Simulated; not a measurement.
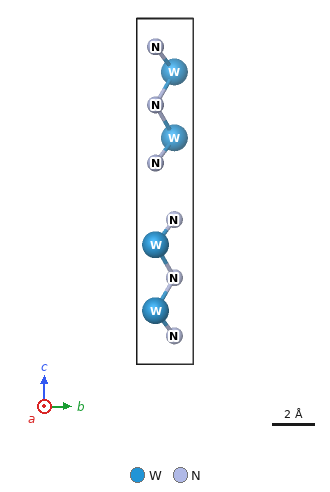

*The structure as given in the input (ball-and-stick view of the cell of the calculation, along the a axis).*

# Run report: W2N3, single-point calculation

System: W2N3 (P6₃/mmc, 10 atoms in the cell).
Method: DFT, PBE, dispersion d3bj, plane waves, PAW, no spin polarisation.

The structure derives from a Materials Project entry. Some settings of this run were made unusual or wrong on purpose.

**Input**
```yaml
crystal:
  lattice:
    - [3.1262719401, 0.0, 0.0]
    - [-1.56313597, 2.7074309192, 0.0]
    - [0.0, 0.0, 16.5289312668]
  atoms:
    - { symbol: W, position: [0.6666666667, 0.3333333333, 0.1546446963] }
    - { symbol: W, position: [0.3333333333, 0.6666666667, 0.8453553037] }
    - { symbol: W, position: [0.3333333333, 0.6666666667, 0.6546446963] }
    - { symbol: W, position: [0.6666666667, 0.3333333333, 0.3453553037] }
    - { symbol: "N", position: [0.6666666667, 0.3333333333, 0.9182231591] }
    - { symbol: "N", position: [0.3333333333, 0.6666666667, 0.0817768409] }
    - { symbol: "N", position: [0.3333333333, 0.6666666667, 0.4182231591] }
    - { symbol: "N", position: [0.6666666667, 0.3333333333, 0.5817768409] }
    - { symbol: "N", position: [0.6666666667, 0.3333333333, 0.75] }
    - { symbol: "N", position: [0.3333333333, 0.6666666667, 0.25] }
basis:
  ecutwfc: 420
kpoints:
  mp_grid: { grid: [18, 18, 4] }
hamiltonian:
  xc: pbe
  dispersion: d3bj
scf:
  occupations: { method: methfessel_paxton, width: 2.0 }
  max_iter: 75
output:
  forces: true
  eigenvalues: true
  stress: true
```

Machine: 2 threads of Intel Xeon @ 2.50GHz (Skylake/Cascade Lake), 189 GiB of memory available, shared host.

Command:
```bash
dft run input.yaml --threads 2 --pin off --max-ram 5120MiB --backend cpu --events-out ev --progress --plain --runs-dir out
```

**The program's output**
```
band count auto-derived: 68 (N_el = 86.0; filled up to band 43; 53 by the electrons, moments and atoms)
Engine: dft, x86_64-unknown-linux-gnu
Pseudopotentials: kind: paw
Pseudopotential: W, paw, valence charge 14, recommended cutoff 420 eV (normal), W.paw
Pseudopotential: N, paw, valence charge 5, recommended cutoff 420 eV (normal), N.paw
Functional definition: PBE
  parameter kappa = 0.804
  parameter beta = 0.06672455060314922
  exchange = pbe_x(kappa = kappa, mu = beta*pi^2/3)
  correlation = pbe_c(beta = beta)
Crystal: 10 atoms, lattice volume = 139.904 Å³
Basis set: ecut = 420 eV, 2695 PW (Γ), exchange–correlation on 48×48×240 points (8 copies of the dense FFT grid, shifted against one another)
Bands: 68, of which v1, the nominal top of the filled ones, is band 43 counted from 1 (42 counted from 0)
Symmetry: 24 space group operations
Space group: P63/mmc (ITA 194), of the structure as read, at distance tolerance 5.2e-5 Å
k-points: 111 of 1296
Non-local potential: W, projectors of the file, l = 0: 3, l = 1: 2, l = 2: 2, l = 3: 1
Non-local potential: N, projectors of the file, l = 0: 2, l = 1: 2, l = 2: 1
PAW form: soft (Blöchl's): semilocal exchange-correlation on the pseudo side does not see the compensation charge
PAW one-centre angular grid: W, 590 points (default); XC on 64 Gauss nodes
PAW one-centre angular grid: N, 110 points (default); XC on 64 Gauss nodes
Initial density: superposition of atomic densities (neutral atoms: chi_scale 0, normalization atom), corrected by the library's trained network
Initial wavefunctions: pseudopotential atomic-orbital guess
Functional: x = pbe(κ = 0.804, μ = 0.2195149727645171), c = pbe(β = 0.06672455060314922)
SCF iter   1: F=—  HF=-43842.292695 eV  |F-HF|=—  |Δ(HF+E_count)|=         —  Δρ=9.88e-3  dr2=3.70e-1  ethr=1.77e-3  ⟨swp⟩=5.8  Hψ=30658  notcnv=0
preconditioner: auto → LDOS  [metal: Δε(μ)=0.008 eV  Ē_g=10.559 eV  σ=2.000 eV  W_gap=0.00  n_scr=42 (ndim 8)  ℏωp=23.1 eV  f_vac=0.063  D(μ)=3.99/eV (n_scr^D=10)  β→1.0]
SCF iter   2: F=—  HF=-43842.297948 eV  |F-HF|=—  |Δ(HF+E_count)|=   5.25e-3  S|Δr|=    0.00e0  Δρ=8.60e-3  dr2=2.99e-1  ethr=4.31e-4  ⟨swp⟩=2.0  Hψ=9150  notcnv=0
SCF iter   3: F=—  HF=-43842.269689 eV  |F-HF|=—  |Δ(HF+E_count)|=   2.83e-2  S|Δr|=    0.00e0  Δρ=1.10e-3  dr2=1.83e-3  ethr=3.48e-4  ⟨swp⟩=1.0  Hψ=7548  notcnv=0
SCF iter   4: F=—  HF=-43842.269936 eV  |F-HF|=—  |Δ(HF+E_count)|=   2.47e-4  S|Δr|=    0.00e0  Δρ=2.32e-4  dr2=7.31e-5  ethr=2.13e-6  ⟨swp⟩=2.0  Hψ=11309  notcnv=0
SCF iter   5: F=—  HF=-43842.269835 eV  |F-HF|=—  |Δ(HF+E_count)|=   1.01e-4  S|Δr|=    0.00e0  Δρ=5.11e-5  dr2=1.85e-6  ethr=8.50e-8  ⟨swp⟩=2.0  Hψ=11971  notcnv=0
SCF iter   6: F=—  HF=-43842.269837 eV  |F-HF|=—  |Δ(HF+E_count)|=   1.64e-6  S|Δr|=    0.00e0  Δρ=1.23e-5  dr2=1.54e-7  ethr=1.16e-10  ⟨swp⟩=10.5  Hψ=37395  notcnv=0
SCF iter   7: F=-43842.269837 eV  HF=-43842.269837 eV  |F-HF|=1.40e-8  |Δ(HF+E_count)|=   4.12e-8  S|Δr|=    0.00e0  Δρ=3.73e-6  dr2=2.39e-8  ethr=1.16e-10  ⟨swp⟩=5.3  Hψ=23742  notcnv=0
SCF 1 converged in 7 iterations: F = -43842.269837 eV  dr2 = 2.39e-8
  greatest PAW one-centre occupation: 1.000 electrons in one spin orbital (limit 2), on the W atom at site 3 (counted from 0), in its partial waves of l = 0
SCF converged after 7 iterations
Stability not checked: this state was not tested for a lower state beside it, because cold or Methfessel-Paxton smearing, or corrected tetrahedra, fill the levels in a way that the test cannot read (fill_not_monotonic; see scf.lower_state_search)
Free energy (F): -43842.269837 eV
Harris-Foulkes:  -43842.269837 eV  (|F-HF|=1.40e-8)
Internal energy: -43844.234724 eV  (E = F + TS)
E sigma→0 (E₀):  -43842.761059 eV
Entropy (-TS):   1.964887 eV (196.489 meV/atom)
Fermi energy:    11.709827 eV
--- Per-component energies (eV) ---
  E_band       = -857.255874
  E_kinetic    = 2506.011204
  E_local      = -6152.539310  (includes V_loc(G=0)·N_el)
  E_nonlocal   = 269.278018
  E_hartree    = 2252.336257
  E_xc         = -1405.001707
  E_vxc        = -1382.311711  (∫ρ·V_xc dr)
  E_paw        = -35002.741512  (= ΣΔE_a)
  E_vpaw       = -602.362536  (= ΣTr[D̂ρ^β])
  E_aug_tail   = 0.000262  (compensation charges beyond the density's cutoff)
  E_ewald      = -6308.892901
  E_disp       = -2.685035  (pairwise vdW)
  E_smearing   = 1.964887  (= −TS)
  E_closure    = 0.000000  (closes the sum)
  Σ components = -43842.269837   (vs F -43842.269837, Δ=0.00e0)
--- Forces (eV/Å), atoms counted from 1 ---
  atom   1  W     -0.00000000     0.00000000    -1.04247369
  atom   2  W      0.00000000     0.00000000     1.04247369
  atom   3  W     -0.00000000    -0.00000000    -1.04247369
  atom   4  W     -0.00000000     0.00000000     1.04247369
  atom   5  N     -0.00000000    -0.00000000    -3.79866790
  atom   6  N      0.00000000     0.00000000     3.79866790
  atom   7  N      0.00000000     0.00000000    -3.79866790
  atom   8  N     -0.00000000    -0.00000000     3.79866790
  atom   9  N     -0.00000000     0.00000000     0.00000000
  atom  10  N      0.00000000     0.00000000     0.00000000
  max |Σ_I F_I| component: 4.44e-16 eV/Å
--- Stress (GPa, compression-positive) ---
      -48.311011       0.000000       0.000000
        0.000000     -48.311011       0.000000
        0.000000       0.000000     -42.503576
  P = ⅓ Tr σ = -46.3752 GPa (-463.752 kbar)
--- Band table (eV; the first three rows and the last of 111) ---
  k-point 0: bands = ["-63.5452", "-63.5452", "-63.5406", "-63.5406", "-27.7875", "-27.7873", "-27.6652", "-27.6650", "-27.4795", "-27.4795", "-27.4795", "-27.4795", "-27.4697", "-27.4697", "-27.4697", "-27.4697", "-4.3027", "-4.2712", "-2.7495", "-2.5453", "-2.0246", "-1.8233", "4.9181", "5.2754", "6.5628", "7.2113", "7.7270", "7.7270", "7.7353", "7.7353", "8.2461", "8.2461", "8.2723", "8.2723", "8.8995", "8.8995", "8.9255", "8.9255", "9.5139", "10.1673", "11.9151", "11.9151", "11.9413", "11.9413", "11.9601", "12.4942", "13.2039", "13.7011", "13.8061", "13.8793", "13.8793", "13.8798", "13.8798", "14.1863", "14.9171", "14.9171", "14.9738", "14.9738", "15.4729", "15.4729", "15.5039", "15.5039", "16.3954", "16.4519", "19.9669", "20.3450", "22.3750", "24.1833"]
  k-point 1: bands = ["-63.5452", "-63.5452", "-63.5406", "-63.5406", "-27.7875", "-27.7874", "-27.6652", "-27.6651", "-27.4795", "-27.4795", "-27.4795", "-27.4795", "-27.4697", "-27.4697", "-27.4697", "-27.4697", "-4.2983", "-4.2760", "-2.7250", "-2.5832", "-1.9871", "-1.8473", "4.9602", "5.2082", "6.6649", "7.1168", "7.7281", "7.7281", "7.7340", "7.7340", "8.2498", "8.2498", "8.2684", "8.2684", "8.9034", "8.9034", "8.9217", "8.9217", "9.6101", "10.0666", "11.9189", "11.9189", "11.9375", "11.9375", "12.0435", "12.4139", "13.2630", "13.5662", "13.8794", "13.8794", "13.8797", "13.8797", "13.9308", "14.1554", "14.9249", "14.9249", "14.9648", "14.9648", "15.4779", "15.4779", "15.4998", "15.4998", "16.4032", "16.4431", "20.0119", "20.2752", "22.5463", "23.5658"]
  k-point 2: bands = ["-63.5452", "-63.5452", "-63.5406", "-63.5406", "-27.7874", "-27.7874", "-27.6652", "-27.6652", "-27.4795", "-27.4795", "-27.4795", "-27.4795", "-27.4697", "-27.4697", "-27.4697", "-27.4697", "-4.2873", "-4.2873", "-2.6601", "-2.6601", "-1.9111", "-1.9111", "5.0727", "5.0727", "6.8940", "6.8940", "7.7310", "7.7310", "7.7310", "7.7310", "8.2591", "8.2591", "8.2591", "8.2591", "8.9127", "8.9127", "8.9127", "8.9127", "9.8366", "9.8366", "11.9282", "11.9282", "11.9282", "11.9282", "12.2308", "12.2308", "13.3996", "13.3996", "13.8796", "13.8796", "13.8796", "13.8796", "14.0661", "14.0661", "14.9443", "14.9443", "14.9443", "14.9443", "15.4894", "15.4894", "15.4894", "15.4894", "16.4227", "16.4227", "20.1320", "20.1320", "22.9850", "22.9850"]
  k-point 110: bands = ["-63.5223", "-63.5223", "-63.5178", "-63.5178", "-27.7571", "-27.7571", "-27.7410", "-27.7410", "-27.7228", "-27.7228", "-27.7120", "-27.7120", "-27.7090", "-27.7090", "-27.6016", "-27.6016", "-2.8061", "-2.8061", "-1.6846", "-1.6846", "-1.6698", "-1.6698", "5.4346", "5.4346", "5.9280", "5.9280", "6.2097", "6.2097", "7.1425", "7.1425", "7.6815", "7.6815", "8.5121", "8.5121", "9.2207", "9.2207", "9.4505", "9.4505", "10.0923", "10.0923", "10.2548", "10.2548", "11.1565", "11.1565", "12.4082", "12.4082", "13.2026", "13.2026", "13.3471", "13.3471", "14.5650", "14.5650", "15.5972", "15.5972", "16.0083", "16.0083", "16.3946", "16.3946", "16.9973", "16.9973", "20.0457", "20.0457", "20.9531", "20.9531", "21.6896", "21.6896", "22.2980", "22.2980"]
```

**What the run reported**

```json
{"quantity": "outcome", "value": "converged"}
{"quantity": "space group (tolerance 0.01 Å)", "value": "P6₃/mmc (194)"}
{"quantity": "electrons treated", "value": "86"}
{"quantity": "free energy", "value": "−43842.2698 eV"}
{"quantity": "Fermi energy", "value": "11.710 eV"}
{"quantity": "gap on the k-point mesh", "value": "none (metallic)"}
{"quantity": "pressure", "value": "−46.38 GPa"}
{"quantity": "largest force (length of the vector)", "value": "3.799 eV/Å"}
{"quantity": "wall time", "value": "73 s (CPU time 2 min)"}
{"quantity": "peak memory", "value": "0.97 GiB"}
```

**Diagnosis**

This input holds a deliberate fault: a smearing of electronvolts (`scf.occupations`). So wide a smearing fills empty bands and washes out gaps and moments. The run converged all the same; its numbers are those of the faulty input and shouldn't be used.
